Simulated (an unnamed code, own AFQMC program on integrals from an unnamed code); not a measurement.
# AlGeH2 (doublet): AFQMC on the coupled-cluster ladder at scale of all distances = 1.123, cc-pVDZ

How near does AFQMC come to the top of the ladder for AlGeH2 (doublet)?

Method: cc-pVDZ, frozen cores; program: unnamed code, Gaussian basis, and an in-house AFQMC program on its integrals; all values are calculated.

To be run: PBE (unrestricted); r2SCAN (unrestricted); PBE0 (unrestricted); B3LYP (unrestricted); wB97M-V (unrestricted); B2PLYP (unrestricted); CCSD(T) on UHF; CCSDT(Q) on UHF; Phaseless AFQMC, CISD trial on UHF; Phaseless AFQMC, single-determinant trial on UHF; Free-projection AFQMC, CISD trial on UHF.

4 further runs of the same task are left out: 4 that didn't finish.

## 1. What is computed

The geometry derives from a PBE0/def2-TZVP stationary point (not a proven minimum). All distances are scaled together. No spin-orbit coupling is included. The filled d shell of Ge may be among the frozen orbitals whatever the setting's name suggests; the logs give the count.

4 atoms, charge 0, spin multiplicity 2.

Atoms are counted from 1 here; the program's logs count them from 0.

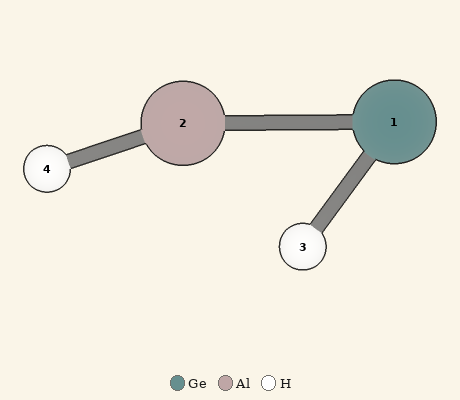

The structure; germanium teal, aluminium light grey, hydrogen white; atoms are numbered from 1 in the order of the file.

## 2. PBE (unrestricted)

Input file in.yaml:

```yaml
crystal:
  periodic: [false, false, false]
  atoms:
    - {symbol: Ge, position_ang: [0.000000, 0.003726, 0.755812]}
    - {symbol: Al, position_ang: [0.000000, -0.082536, -1.883215]}
    - {symbol: H, position_ang: [0.000000, 1.521208, -0.453178]}
    - {symbol: H, position_ang: [0.000000, 0.419675, -3.604726]}
basis:
  gaussian: {orbitals: cc-pVDZ}
magnetization: {spin_polarized: true, initial_magnetization: 1}
hamiltonian: {xc: {name: PBE}}
output: {orbitals: {seedname: orbitals}}
```

Started as:

```bash
$ dft run in.yaml --threads 1 --pin off --events-out ev --progress --plain --max-ram 1382MiB
```

The program printed:

```text
Functional definition: PBE
  name "PBE"
  cite "Perdew, Burke & Ernzerhof, Phys. Rev. Lett. 77, 3865 (1996) doi:10.1103/PhysRevLett.77.3865"
  parent pbe
  parameter kappa = 0.804
  parameter beta = 0.06672455060314922
  exchange = pbe_x(kappa = kappa, mu = beta*pi^2/3)
  correlation = pbe_c(beta = beta)
596 factors; integrals over basis functions are off by at most 1.4e-3 eV
mean field evaluation 1: about -63131.4710 eV, gradient 9.6e0 eV
mean field evaluation 2: about -63131.1769 eV, gradient 1.0e1 eV
mean field evaluation 4: about -63132.3909 eV, gradient 1.4e0 eV
mean field evaluation 8: about -63132.4151 eV, gradient 3.4e-2 eV
mean field evaluation 16: about -63132.4151 eV, gradient 3.4e-5 eV
mean field evaluation 32: about -63130.4522 eV, gradient 8.8e-5 eV
mean field -63132.41509415 eV, -2320.0734620223 hartree, gradient 3.4e-5 eV, S^2 0.753974; 6 other end points of the search recorded, 0 dependent functions left out
reference -63132.41512832 eV, -2320.0734632776 hartree; 24, 23 occupied and 31, 32 virtual orbitals, 596 factors
Total energy: -63132.41512832 eV, -2320.0734632776 hartree
```

It took 5.5 s on 1 thread of Intel Xeon Platinum 8259CL at 2.50GHz (Skylake/Cascade Lake), shared host.

From the report: ⟨S²⟩ of the determinant 0.754 (pure doublet: 0.75).

## 3. r2SCAN (unrestricted)

Edit in.yaml of step 2 so:

```diff
@@ -10,3 +10,2 @@
 magnetization: {spin_polarized: true, initial_magnetization: 1}
-hamiltonian: {xc: {name: PBE}}
-output: {orbitals: {seedname: orbitals}}
+hamiltonian: {xc: {name: r2SCAN}}
```

The command is unchanged.

The program printed:

```text
Functional definition: r2SCAN
  name "r2SCAN"
  cite "Furness, Kaplan, Ning, Perdew & Sun, J. Phys. Chem. Lett. 11, 8208 (2020) doi:10.1021/acs.jpclett.0c02405"
  cite "Furness, Kaplan, Ning, Perdew & Sun, J. Phys. Chem. Lett. 11, 9248 (2020) doi:10.1021/acs.jpclett.0c03077"
  parent r2scan
  parameter k0 = 0.174
  parameter k1 = 0.065
  parameter a1 = 4.9479
  exchange = r2scan_x(k0 = k0, k1 = k1, a1 = a1)
  correlation = r2scan_c
596 factors; integrals over basis functions are off by at most 1.4e-3 eV
mean field evaluation 1: about -63142.7952 eV, gradient 8.0e0 eV
mean field evaluation 2: about -63142.5962 eV, gradient 8.6e0 eV
mean field evaluation 4: about -63143.4506 eV, gradient 1.7e0 eV
mean field evaluation 8: about -63143.4837 eV, gradient 7.2e-2 eV
mean field evaluation 16: about -63143.4838 eV, gradient 4.9e-4 eV
mean field -63143.48381167 eV, -2320.4802298883 hartree, gradient 3.4e-5 eV, S^2 0.756889; 2 other end points of the search recorded, 0 dependent functions left out
reference -63143.48382493 eV, -2320.4802303756 hartree; 24, 23 occupied and 31, 32 virtual orbitals, 596 factors
Total energy: -63143.48382493 eV, -2320.4802303756 hartree
```

Run time: 4.8 s. Hardware: 1 thread of Intel Xeon Platinum 8259CL at 2.50GHz (Skylake/Cascade Lake), shared host.

From the report: ⟨S²⟩ of the determinant 0.757 (pure doublet: 0.75).

## 4. PBE0 (unrestricted)

Edit in.yaml of step 3 so:

```diff
@@ -10,2 +10,3 @@
 magnetization: {spin_polarized: true, initial_magnetization: 1}
-hamiltonian: {xc: {name: r2SCAN}}
+hamiltonian: {xc: {name: PBE0}}
+output: {orbitals: {seedname: orbitals}}
```

Launched as before.

The program printed:

```text
Functional definition: PBE0
  name "PBE0"
  cite "Adamo & Barone, J. Chem. Phys. 110, 6158 (1999) doi:10.1063/1.478522"
  cite "Perdew, Burke & Ernzerhof, Phys. Rev. Lett. 77, 3865 (1996) doi:10.1103/PhysRevLett.77.3865"
  parent pbe
  parameter a = 0.25
  parameter kappa = 0.804
  parameter beta = 0.06672455060314922
  exchange = (1 - a)*pbe_x(kappa = kappa, mu = beta*pi^2/3) + a*exact_x
  correlation = pbe_c(beta = beta)
596 factors; integrals over basis functions are off by at most 1.4e-3 eV
mean field evaluation 1: about -63133.8626 eV, gradient 6.5e0 eV
mean field evaluation 2: about -63134.0909 eV, gradient 4.4e0 eV
mean field evaluation 4: about -63134.3037 eV, gradient 8.7e-1 eV
mean field evaluation 8: about -63134.3311 eV, gradient 6.3e-2 eV
mean field evaluation 16: about -63134.3313 eV, gradient 1.8e-3 eV
mean field -63134.33130847 eV, -2320.1438815994 hartree, gradient 7.6e-5 eV, S^2 0.756148; 2 other end points of the search recorded, 0 dependent functions left out
reference -63134.33133406 eV, -2320.1438825399 hartree; 24, 23 occupied and 31, 32 virtual orbitals, 596 factors
Total energy: -63134.33133406 eV, -2320.1438825399 hartree
```

It took 3.1 s on 1 thread of Intel Xeon Platinum 8259CL at 2.50GHz (Skylake/Cascade Lake), shared host.

From the report: ⟨S²⟩ of the determinant 0.756 (pure doublet: 0.75).

## 5. B3LYP (unrestricted)

Edit in.yaml of step 4 so:

```diff
@@ -10,3 +10,2 @@
 magnetization: {spin_polarized: true, initial_magnetization: 1}
-hamiltonian: {xc: {name: PBE0}}
-output: {orbitals: {seedname: orbitals}}
+hamiltonian: {xc: {name: B3LYP}}
```

Launched as before.

The program printed, cut to the lines that bear on the results:

```text
Functional definition: B3LYP
  name "B3LYP"
  cite "Stephens, Devlin, Chabalowski & Frisch, J. Phys. Chem. 98, 11623 (1994) doi:10.1021/j100096a001"
  cite "Becke, Phys. Rev. A 38, 3098 (1988) doi:10.1103/PhysRevA.38.3098"
  cite "Lee, Yang & Parr, Phys. Rev. B 37, 785 (1988) doi:10.1103/PhysRevB.37.785"
  cite "Vosko, Wilk & Nusair, Can. J. Phys. 58, 1200 (1980) doi:10.1139/p80-159"
[...]
596 factors; integrals over basis functions are off by at most 1.4e-3 eV
[...]
mean field -63146.58214607 eV, -2320.5940915774 hartree, gradient 3.6e-5 eV, S^2 0.753338; 2 other end points of the search recorded, 0 dependent functions left out
reference -63146.58235900 eV, -2320.5940994023 hartree; 24, 23 occupied and 31, 32 virtual orbitals, 596 factors
Total energy: -63146.58235900 eV, -2320.5940994023 hartree
```

It took 3.2 s on 1 thread of Intel Xeon Platinum 8259CL at 2.50GHz (Skylake/Cascade Lake), shared host.

From the report: ⟨S²⟩ of the determinant 0.753 (pure doublet: 0.75).

## 6. wB97M-V (unrestricted)

Edit in.yaml of step 5 so:

```diff
@@ -10,2 +10,3 @@
 magnetization: {spin_polarized: true, initial_magnetization: 1}
-hamiltonian: {xc: {name: B3LYP}}
+hamiltonian: {xc: {name: wB97M-V}}
+output: {orbitals: {seedname: orbitals}}
```

The command is unchanged.

The program printed, cut to the lines that bear on the results:

```text
Functional definition: wB97M-V
  name "wB97M-V"
  cite "Mardirossian & Head-Gordon, J. Chem. Phys. 144, 214110 (2016) doi:10.1063/1.4952647"
  cite "Becke, J. Chem. Phys. 107, 8554 (1997) doi:10.1063/1.475007"
  cite "Vydrov & Van Voorhis, J. Chem. Phys. 133, 244103 (2010) doi:10.1063/1.3521275"
  # Of w^i u^j: cxij and so on, Table III.
[...]
  gx(w, u) = 1 - cx + cx01*u + cx10*w
  gss(w, u) = css00 + css04*u^4 + css10*w + css20*w^2 + css43*w^4*u^3
  gos(w, u) = cos00 + cos10*w + (cos20 + cos21*u)*w^2 + (cos60 + cos61*u)*w^6
[...]
      + integral(e_c_pw_mod_opposite_spin*gos(b97_w_opposite, b97_u_opposite)) + vv10(b, c)
596 factors; integrals over basis functions are off by at most 1.4e-3 eV
186 factors; integrals over basis functions are off by at most 1.1e-5 eV
[...]
mean field -63140.74496305 eV, -2320.3795790582 hartree, gradient 4.5e-5 eV, S^2 0.754960; 2 other end points of the search recorded, 0 dependent functions left out
reference -63140.74500270 eV, -2320.3795805151 hartree; 24, 23 occupied and 31, 32 virtual orbitals, 596 factors
Total energy: -63140.74500270 eV, -2320.3795805151 hartree
```

It took 12 s on 1 thread of Intel Xeon Platinum 8259CL at 2.50GHz (Skylake/Cascade Lake), shared host; peak memory 0.27 GiB.

From the report: ⟨S²⟩ of the determinant 0.755 (pure doublet: 0.75).

## 7. B2PLYP (unrestricted)

Edit in.yaml of step 6 so:

```diff
@@ -10,3 +10,3 @@
 magnetization: {spin_polarized: true, initial_magnetization: 1}
-hamiltonian: {xc: {name: wB97M-V}}
-output: {orbitals: {seedname: orbitals}}
+hamiltonian: {xc: {name: B2PLYP}}
+correlation: {electrons: outside_noble_gas}
```

The command is unchanged.

The program printed, cut to the lines that bear on the results:

```text
Functional definition: B2PLYP
  name "B2PLYP"
  cite "Grimme, J. Chem. Phys. 124, 034108 (2006) doi:10.1063/1.2148954"
  cite "Becke, Phys. Rev. A 38, 3098 (1988) doi:10.1103/PhysRevA.38.3098"
  cite "Lee, Yang & Parr, Phys. Rev. B 37, 785 (1988) doi:10.1103/PhysRevB.37.785"
[...]
596 factors; integrals over basis functions are off by at most 1.4e-3 eV
[...]
mean field -63128.48675909 eV, -2319.9290983713 hartree, gradient 6.0e-6 eV, S^2 0.759545; 4 other end points of the search recorded, 0 dependent functions left out
19 core orbitals not correlated: weight in the atoms' cores, before any rotation towards them, 1.000 or more for the frozen orbitals, at most 0.000 for the correlated occupied ones
reference -63128.48689456 eV, -2319.9291033498 hartree; 5, 4 occupied and 31, 32 virtual orbitals, 596 factors
second order -4.93957664 eV of doubles, -0.00000000 eV of singles
Total energy: -63129.82058025 eV, -2319.9781153950 hartree
```

It took 4.1 s on 1 thread of Intel Xeon Platinum 8259CL at 2.50GHz (Skylake/Cascade Lake), shared host.

From the report: ⟨S²⟩ of the determinant 0.760 (pure doublet: 0.75).

## 8. CCSD(T) on UHF

Edit in.yaml of step 7 so:

```diff
@@ -10,3 +10,2 @@
 magnetization: {spin_polarized: true, initial_magnetization: 1}
-hamiltonian: {xc: {name: B2PLYP}}
-correlation: {electrons: outside_noble_gas}
+correlation: {method: ccsd_t, electrons: outside_noble_gas, hamiltonian_folder: ham}
```

Launched as before.

The program printed, cut to the lines that bear on the results:

```text
Functional definition: HF
  name "HF"
  cite "Fock, Z. Phys. 61, 126 (1930) doi:10.1007/BF01340294"
  parent pbe
[...]
596 factors; integrals over basis functions are off by at most 1.4e-3 eV
[...]
mean field -63085.18974841 eV, -2318.3379625765 hartree, gradient 6.6e-6 eV, S^2 0.886664; 10 other end points of the search recorded, 0 dependent functions left out
determinant -63085.18974841 eV, -2318.3379625765 hartree, with singles and doubles -63089.82962874 eV, -2318.5084750339 hartree
determinant -63083.42455859 eV, -2318.2730930471 hartree, with singles and doubles -63087.96421389 eV, -2318.4399223025 hartree
determinant -63083.24042729 eV, -2318.2663263469 hartree, with singles and doubles -63087.94462645 eV, -2318.4392024772 hartree
determinant -63083.09878568 eV, -2318.2611211135 hartree, with singles and doubles -63087.23286496 eV, -2318.4130457248 hartree
determinant -63082.33250623 eV, -2318.2329608632 hartree, with singles and doubles -63087.04783997 eV, -2318.4062461819 hartree
determinant -63082.26838981 eV, -2318.2306046283 hartree, with singles and doubles -63087.32210088 eV, -2318.4163250847 hartree
19 core orbitals not correlated: weight in the atoms' cores, before any rotation towards them, 1.000 or more for the frozen orbitals, at most 0.000 for the correlated occupied ones
reference -63085.18974841 eV, -2318.3379625765 hartree; 5, 4 occupied and 31, 32 virtual orbitals, 596 factors
second order -3.58012009 eV of doubles, -0.00000000 eV of singles
cycle   1  -4.64059167 eV  change   -7.1e-4 eV  update   2.6e-3
[...]
cycle   9  -4.64280435 eV  change    3.2e-6 eV  update   3.5e-6
perturbative correction -0.20523328 eV, -0.0075421839 hartree
Total energy: -63090.03778604 eV, -2318.5161246734 hartree
```

Wall time 9 s (1 thread of Intel Xeon Platinum 8259CL at 2.50GHz (Skylake/Cascade Lake), shared host).

From the report: ⟨S²⟩ of the determinant 0.887 (pure doublet: 0.75); correlation -4.8480 eV; T1 0.052; largest double amplitude 0.11.

This run also writes the integrals to the folder ham.

[end of part 1 of 2]
